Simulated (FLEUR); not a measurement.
# BaFeO₃: which moments are parallel?

BaFeO₃ (space group Pm3̄m, No. 221). Collinear spins, LDA+U in FLEUR. Red arrows stand for moments up, blue ones for moments down; the arrows' direction in space is only a way to draw them. Other atoms are drawn small. Thin lines mark a cell that repeats in the calculation.

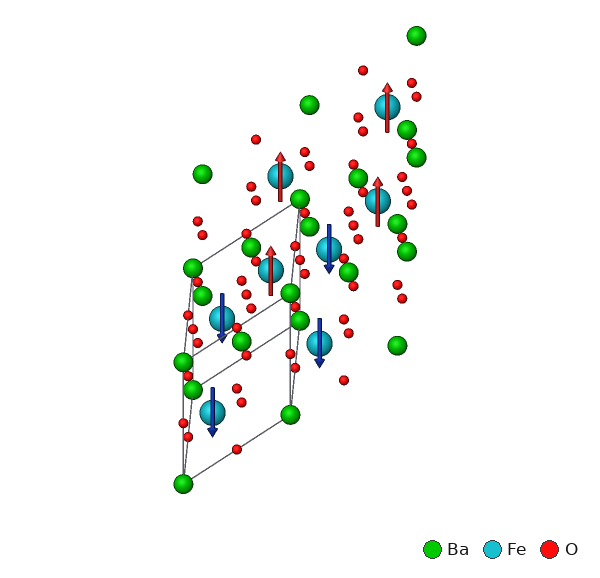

The Fe atoms carry 3.74 μB each, as FLEUR attributes them to the atoms. Counted once each, as many moments point up as down, so the order is antiferromagnetic; the picture shows some atoms more than once. Seen from any one Fe atom, all six Fe at 3.95 Å are antiparallel; all twelve Fe at 5.59 Å are parallel; all eight Fe at 6.84 Å are antiparallel. One run doesn't tell whether another order has a lower energy.

Measured cost: 3.2 min on 4 MPI ranks of Intel Xeon Platinum 8488C (Sapphire Rapids), shared host (FLEUR, SCF, LDA+U, LAPW, spin-polarised, BaFeO3, 10 atoms, k-mesh 3×6×6).
